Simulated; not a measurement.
Run report: C2H6AlFO, molecular dynamics (part 1 of 2)

The run: molecular dynamics of C2H6AlFO, SMILES C[CH2][Al]([OH])[F]. Method and program: RKS revPBE/6-31G*.

The geometry comes from this level: PBE0-D4/def2-TZVP. Figures and captions count atoms from 1; the log counts them from 0 in places.

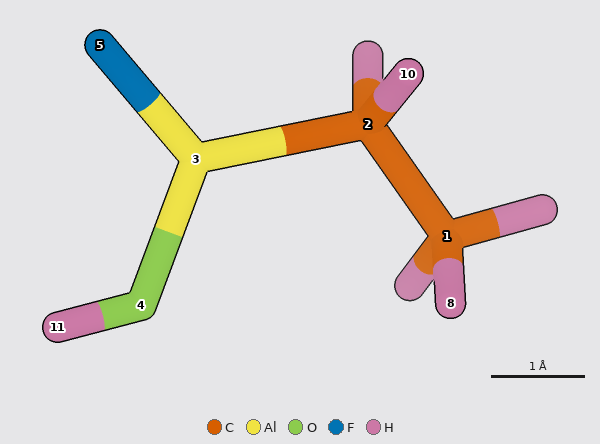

Fig. 1: The structure as given in the input (stick view, seen at a tilt; atoms are numbered from 1 in the order of the input). Sticks mark near contacts. Bond lengths as drawn: Al–C 1.94 Å, Al–F 1.65 Å, Al–O 1.69 Å, C–C 1.53 Å, C–H 1.09 to 1.10 Å and H–O 0.96 Å.

## Input file
```yaml
crystal:
  periodic: [false, false, false]
  atoms:
    - {symbol: C, position_ang: [-0.899708, 0.186682, -1.220807]}
    - {symbol: C, position_ang: [-0.558308, 0.711519, 0.173930]}
    - {symbol: Al, position_ang: [0.863775, -0.228360, 1.100572]}
    - {symbol: O, position_ang: [1.656495, -1.532424, 0.375190]}
    - {symbol: F, position_ang: [1.327646, 0.231512, 2.620375]}
    - {symbol: H, position_ang: [-1.218628, -0.857679, -1.192499]}
    - {symbol: H, position_ang: [-1.706414, 0.763481, -1.682270]}
    - {symbol: H, position_ang: [-0.038867, 0.232781, -1.891627]}
    - {symbol: H, position_ang: [-1.444207, 0.690935, 0.820586]}
    - {symbol: H, position_ang: [-0.278375, 1.771276, 0.128398]}
    - {symbol: H, position_ang: [2.362091, -2.026624, 0.788754]}
basis:
  gaussian: {orbitals: "6-31G*"}
hamiltonian: {xc: {name: revPBE}}
md: {timestep: 0.5 fs, n_steps: 30, ensemble: nvt_langevin, temperature: 500, initial_velocities: maxwell_boltzmann, friction: 0.01, seed: 90}
```

Launch command:
```bash
dft run in.yaml --threads 4 --pin off --events-out ev --progress --plain --max-ram 10444MiB
```

## Log
```
Functional definition: revPBE
  name "revPBE"
  cite "Zhang & Yang, Phys. Rev. Lett. 80, 890 (1998) doi:10.1103/PhysRevLett.80.890"
  cite "Perdew, Burke & Ernzerhof, Phys. Rev. Lett. 77, 3865 (1996) doi:10.1103/PhysRevLett.77.3865"
  parameter kappa = 1.245
  parameter beta = 0.06672455060314922
  exchange = pbe_x(kappa = kappa, mu = beta*pi^2/3)
  correlation = pbe_c(beta = beta)
1069 factors; their error is unknown
mean field evaluation 1: about -13516.9108 eV, gradient 8.7e1 eV
mean field evaluation 2: about -13467.2781 eV, gradient 1.7e2 eV
mean field evaluation 4: about -13531.5838 eV, gradient 1.2e1 eV
mean field evaluation 8: about -13531.8395 eV, gradient 3.3e-1 eV
mean field evaluation 16: about -13531.7806 eV, gradient 3.4e-3 eV
mean field -13531.78060073 eV, -497.2837649066 hartree, gradient 4.5e-6 eV, S^2 0.000000; 0 other end points of the search recorded, 0 dependent functions left out
the calculation of the forces begins
reference -13531.78065792 eV, -497.2837670081 hartree; 24, 24 occupied and 67, 67 virtual orbitals, 1069 factors
md step     0: t =     0.00 fs  T =   454.5 K  F+E_penalty+E_count = -13531.78060073 eV  E_kin = 0.646300 eV  (30 SCF iters)
these checks for a lower state are left out or cut short: starts, cluster_reference, orbital_swaps, neighbouring_geometries, increment
1069 factors; their error is unknown
mean field -13531.77879534 eV, -497.2836985596 hartree, gradient 2.1e-5 eV, S^2 0.000000; 0 other end points of the search recorded, 0 dependent functions left out
the calculation of the forces begins
reference -13531.77885248 eV, -497.2837006594 hartree; 24, 24 occupied and 67, 67 virtual orbitals, 1069 factors
md step     1: t =     0.50 fs  T =   444.6 K  F+E_penalty+E_count = -13531.77879534 eV  E_kin = 0.632203 eV  (32 SCF iters)
[... from here on the SCF iterations and repeated set-up lines of each step are left out, up to the last step ...]
md step     2: t =     1.00 fs  T =   409.2 K  F+E_penalty+E_count = -13531.75444517 eV  E_kin = 0.581857 eV  (32 SCF iters)
md step     3: t =     1.50 fs  T =   377.3 K  F+E_penalty+E_count = -13531.71647214 eV  E_kin = 0.536416 eV  (31 SCF iters)
md step     4: t =     2.00 fs  T =   365.7 K  F+E_penalty+E_count = -13531.67383049 eV  E_kin = 0.519997 eV  (31 SCF iters)
md step     5: t =     2.50 fs  T =   343.5 K  F+E_penalty+E_count = -13531.63735539 eV  E_kin = 0.488473 eV  (31 SCF iters)
md step     6: t =     3.00 fs  T =   318.5 K  F+E_penalty+E_count = -13531.61377726 eV  E_kin = 0.452872 eV  (31 SCF iters)
md step     7: t =     3.50 fs  T =   297.6 K  F+E_penalty+E_count = -13531.60151773 eV  E_kin = 0.423155 eV  (31 SCF iters)
md step     8: t =     4.00 fs  T =   314.1 K  F+E_penalty+E_count = -13531.59902156 eV  E_kin = 0.446590 eV  (30 SCF iters)
md step     9: t =     4.50 fs  T =   313.1 K  F+E_penalty+E_count = -13531.59932983 eV  E_kin = 0.445197 eV  (30 SCF iters)
md step    10: t =     5.00 fs  T =   312.7 K  F+E_penalty+E_count = -13531.59620644 eV  E_kin = 0.444582 eV  (31 SCF iters)
md step    11: t =     5.50 fs  T =   337.6 K  F+E_penalty+E_count = -13531.58574421 eV  E_kin = 0.480013 eV  (31 SCF iters)
md step    12: t =     6.00 fs  T =   331.3 K  F+E_penalty+E_count = -13531.56338131 eV  E_kin = 0.471034 eV  (31 SCF iters)
md step    13: t =     6.50 fs  T =   308.0 K  F+E_penalty+E_count = -13531.53020373 eV  E_kin = 0.437975 eV  (31 SCF iters)
md step    14: t =     7.00 fs  T =   296.5 K  F+E_penalty+E_count = -13531.49636862 eV  E_kin = 0.421566 eV  (31 SCF iters)
md step    15: t =     7.50 fs  T =   274.2 K  F+E_penalty+E_count = -13531.47247683 eV  E_kin = 0.389937 eV  (31 SCF iters)
md step    16: t =     8.00 fs  T =   281.5 K  F+E_penalty+E_count = -13531.47223186 eV  E_kin = 0.400220 eV  (31 SCF iters)
md step    17: t =     8.50 fs  T =   291.5 K  F+E_penalty+E_count = -13531.49581927 eV  E_kin = 0.414514 eV  (31 SCF iters)
md step    18: t =     9.00 fs  T =   303.7 K  F+E_penalty+E_count = -13531.52953430 eV  E_kin = 0.431817 eV  (30 SCF iters)
md step    19: t =     9.50 fs  T =   330.1 K  F+E_penalty+E_count = -13531.56032147 eV  E_kin = 0.469369 eV  (29 SCF iters)
md step    20: t =    10.00 fs  T =   345.9 K  F+E_penalty+E_count = -13531.57836025 eV  E_kin = 0.491861 eV  (31 SCF iters)
md step    21: t =    10.50 fs  T =   341.0 K  F+E_penalty+E_count = -13531.58267195 eV  E_kin = 0.484847 eV  (31 SCF iters)
md step    22: t =    11.00 fs  T =   324.7 K  F+E_penalty+E_count = -13531.57756055 eV  E_kin = 0.461736 eV  (31 SCF iters)
md step    23: t =    11.50 fs  T =   309.7 K  F+E_penalty+E_count = -13531.56986290 eV  E_kin = 0.440300 eV  (32 SCF iters)
md step    24: t =    12.00 fs  T =   293.9 K  F+E_penalty+E_count = -13531.56710120 eV  E_kin = 0.417869 eV  (30 SCF iters)
md step    25: t =    12.50 fs  T =   292.6 K  F+E_penalty+E_count = -13531.56807161 eV  E_kin = 0.416088 eV  (31 SCF iters)
md step    26: t =    13.00 fs  T =   296.5 K  F+E_penalty+E_count = -13531.57663395 eV  E_kin = 0.421620 eV  (31 SCF iters)
md step    27: t =    13.50 fs  T =   313.5 K  F+E_penalty+E_count = -13531.59428601 eV  E_kin = 0.445736 eV  (31 SCF iters)
md step    28: t =    14.00 fs  T =   312.0 K  F+E_penalty+E_count = -13531.61424379 eV  E_kin = 0.443625 eV  (32 SCF iters)
md step    29: t =    14.50 fs  T =   328.8 K  F+E_penalty+E_count = -13531.62719617 eV  E_kin = 0.467443 eV  (31 SCF iters)
these checks for a lower state are left out or cut short: starts, cluster_reference, orbital_swaps, neighbouring_geometries, increment
1069 factors; their error is unknown
mean field -13531.62528009 eV, -497.2780569784 hartree, gradient 2.3e-5 eV, S^2 0.000000; 0 other end points of the search recorded, 0 dependent functions left out
the calculation of the forces begins
reference -13531.62533683 eV, -497.2780590636 hartree; 24, 24 occupied and 67, 67 virtual orbitals, 1069 factors
1069 factors; their error is unknown
mean field evaluation 256: about -13528.3892 eV, gradient 4.0e1 eV
mean field -13531.62528009 eV, -497.2780569784 hartree, gradient 3.1e-5 eV, S^2 0.000000; 1 other end points of the search recorded, 0 dependent functions left out
the calculation of the forces begins
reference -13531.62533683 eV, -497.2780590636 hartree; 24, 24 occupied and 67, 67 virtual orbitals, 1069 factors
md step    30: t =    15.00 fs  T =   344.0 K  F+E_penalty+E_count = -13531.62528009 eV  E_kin = 0.489155 eV  (28 SCF iters)
```

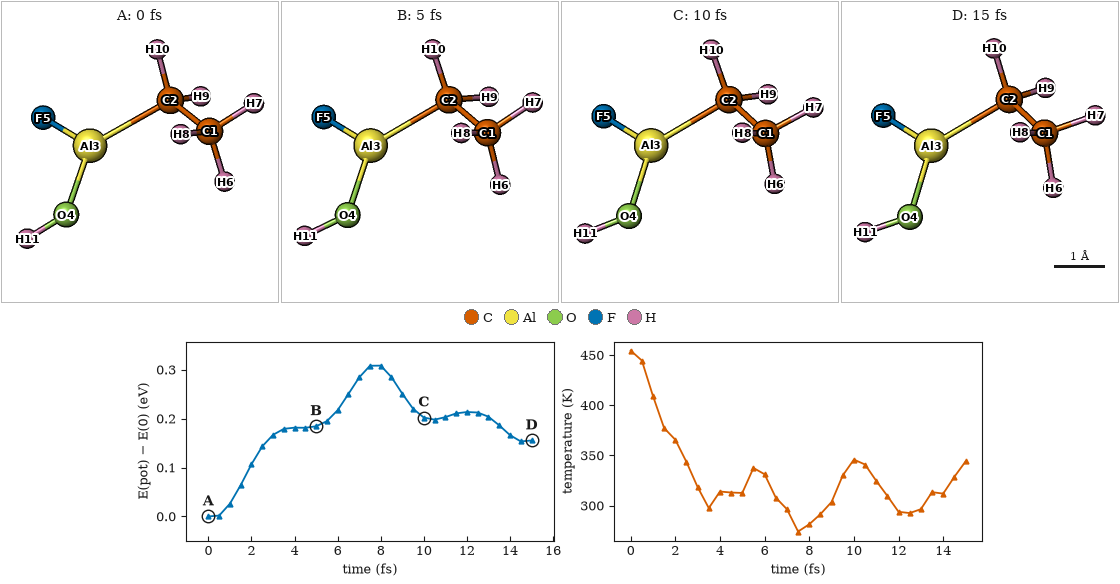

Fig. 2: Frames of the molecular dynamics (ball-and-stick, seen at a tilt) above the curves, on which the letters mark them. The trajectory kept here has 31 frames over 15 fs. The temperature starts at 455 K, ranges from 274 to 455 K and averages 311 K over the second half. The potential energy ends 0.155 eV above its first value. After an unweighted best fit of the last frame on the first, the root-mean-square displacement is 0.14 Å, and H9 has moved furthest (0.24 Å).

```
Total energy: -13531.62533683 eV, -497.2780590636 hartree
Atom 0 at    -0.746360     0.119055    -1.221313 Å, force    -0.972684    -1.806920    -0.811873 eV/Å
Atom 1 at    -0.512221     0.739454     0.146734 Å, force    -1.233074     1.326984     0.266439 eV/Å
Atom 2 at     0.821001    -0.218475     1.112926 Å, force     0.588957    -0.609158     0.576973 eV/Å
Atom 3 at     1.583205    -1.612748     0.367076 Å, force    -0.319415     0.579360     0.183314 eV/Å
Atom 4 at     1.267081     0.324782     2.646348 Å, force     0.149425    -0.173329    -0.067400 eV/Å
Atom 5 at    -0.960971    -1.004682    -1.150394 Å, force     0.368625     0.976711     0.082696 eV/Å
Atom 6 at    -1.669524     0.483090    -1.701747 Å, force     0.018884     0.409649    -0.156755 eV/Å
Atom 7 at     0.073370     0.195948    -1.958250 Å, force     0.104958     0.226538     0.244536 eV/Å
Atom 8 at    -1.510099     0.921853     0.676727 Å, force     0.960674    -0.585315    -0.254860 eV/Å
Atom 9 at    -0.149954     1.792592     0.067775 Å, force     0.110401    -0.158248    -0.207710 eV/Å
Atom 10 at     2.401378    -1.923455     0.783821 Å, force     0.223250    -0.186273     0.144639 eV/Å
Dipole moment:     0.029894     0.016114    -0.123791 e Å
```

## Trajectory as extended XYZ (Å, eV, eV/Å), 19 of the 31 frames kept, from step=0 to step=30
```
11
Properties=species:S:1:pos:R:3:forces:R:3 step=0 time_fs=0.0 energy=-13531.78060 temperature=454.5
C    -0.8997    0.1867   -1.2208   -0.0094  -0.0370  -0.0740
C    -0.5583    0.7115    0.1739   -0.0059   0.0408   0.0541
Al    0.8638   -0.2284    1.1006   -0.3412   0.3176  -0.0761
O     1.6565   -1.5324    0.3752   -0.1541  -0.3976  -0.8933
F     1.3276    0.2315    2.6204    0.2510   0.2594   0.8396
H    -1.2186   -0.8577   -1.1925   -0.1314  -0.3762   0.0000
H    -1.7064    0.7635   -1.6823   -0.3120   0.2146  -0.1916
H    -0.0389    0.2328   -1.8916    0.3027   0.0256  -0.2578
H    -1.4442    0.6909    0.8206   -0.3177  -0.0117   0.2209
H    -0.2784    1.7713    0.1284    0.0982   0.3731  -0.0257
H     2.3621   -2.0266    0.7888    0.6198  -0.4087   0.4039
11
Properties=species:S:1:pos:R:3:forces:R:3 step=2 time_fs=1.0 energy=-13531.75445 temperature=409.2
C    -0.8892    0.1798   -1.2199   -0.3335  -0.9175   0.5877
C    -0.5509    0.7127    0.1763   -0.2967   0.3136   0.0679
Al    0.8616   -0.2276    1.1008   -0.3467   0.2366  -0.0420
O     1.6501   -1.5356    0.3740    0.7974  -1.0433  -0.3311
F     1.3234    0.2380    2.6166    0.2999   0.2740   0.9162
H    -1.2082   -0.8935   -1.1705    0.0830   0.4982  -0.1111
H    -1.6900    0.7586   -1.6566   -0.7113   0.3358  -0.4301
H    -0.0526    0.2323   -1.8911    0.8382  -0.0018  -0.6400
H    -1.4755    0.6896    0.7862    0.0976   0.0808   0.1733
H    -0.2513    1.7814    0.1354   -0.1030  -0.0172  -0.0360
H     2.3796   -2.0235    0.8133   -0.3250   0.2407  -0.1546
11
Properties=species:S:1:pos:R:3:forces:R:3 step=3 time_fs=1.5 energy=-13531.71647 temperature=377.3
C    -0.8836    0.1758   -1.2197   -0.4445  -1.1853   0.7970
C    -0.5475    0.7134    0.1775   -0.4345   0.4252   0.0622
Al    0.8606   -0.2270    1.1009   -0.3346   0.1900  -0.0194
O     1.6471   -1.5372    0.3730    1.2247  -1.3103  -0.0604
F     1.3212    0.2413    2.6153    0.3196   0.2776   0.9420
H    -1.2025   -0.9094   -1.1595    0.1604   0.8243  -0.1730
H    -1.6843    0.7570   -1.6458   -0.8140   0.3364  -0.4996
H    -0.0553    0.2317   -1.8935    0.9794  -0.0190  -0.7401
H    -1.4895    0.6893    0.7707    0.2923   0.1197   0.1536
H    -0.2394    1.7860    0.1384   -0.1916  -0.1795  -0.0438
H     2.3883   -2.0233    0.8250   -0.7572   0.5209  -0.4186
11
Properties=species:S:1:pos:R:3:forces:R:3 step=5 time_fs=2.5 energy=-13531.63736 temperature=343.5
C    -0.8723    0.1670   -1.2187   -0.5021  -1.2858   0.8678
C    -0.5407    0.7151    0.1796   -0.8256   0.4684   0.0706
Al    0.8580   -0.2253    1.1010   -0.2890   0.0759   0.0252
O     1.6412   -1.5405    0.3708    1.8183  -1.6310   0.3594
F     1.3168    0.2480    2.6129    0.3538   0.2805   0.9793
H    -1.1873   -0.9310   -1.1393    0.2312   1.1490  -0.2818
H    -1.6796    0.7537   -1.6281   -0.8083   0.2189  -0.5333
H    -0.0536    0.2333   -1.9042    0.9668  -0.0623  -0.7116
H    -1.5183    0.6893    0.7412    0.7372   0.1924   0.0942
H    -0.2179    1.7885    0.1422   -0.3108  -0.2933  -0.0599
H     2.4021   -2.0199    0.8450   -1.3715   0.8875  -0.8099
11
Properties=species:S:1:pos:R:3:forces:R:3 step=7 time_fs=3.5 energy=-13531.60152 temperature=297.6
C    -0.8609    0.1581   -1.2165   -0.3721  -0.8999   0.4415
C    -0.5357    0.7176    0.1827   -1.2032   0.3057   0.0205
Al    0.8545   -0.2239    1.1010   -0.2117  -0.0574   0.0934
O     1.6367   -1.5444    0.3692    1.9344  -1.5945   0.5247
F     1.3132    0.2546    2.6117    0.3722   0.2680   0.9653
H    -1.1699   -0.9399   -1.1264    0.2157   1.1518  -0.3370
H    -1.6808    0.7553   -1.6157   -0.5186  -0.0636  -0.4498
H    -0.0406    0.2348   -1.9219    0.5609  -0.1139  -0.3501
H    -1.5452    0.6907    0.7125    1.1163   0.2607   0.0846
H    -0.1980    1.7829    0.1435   -0.3700  -0.1864  -0.0711
H     2.4081   -2.0079    0.8552   -1.5239   0.9296  -0.9220
```

Timing: the run behind this (11 atoms in its input) took 24 s of wall time on 4 threads of Arm Neoverse V2. The host was shared, so the time is rough. The program was a development build.
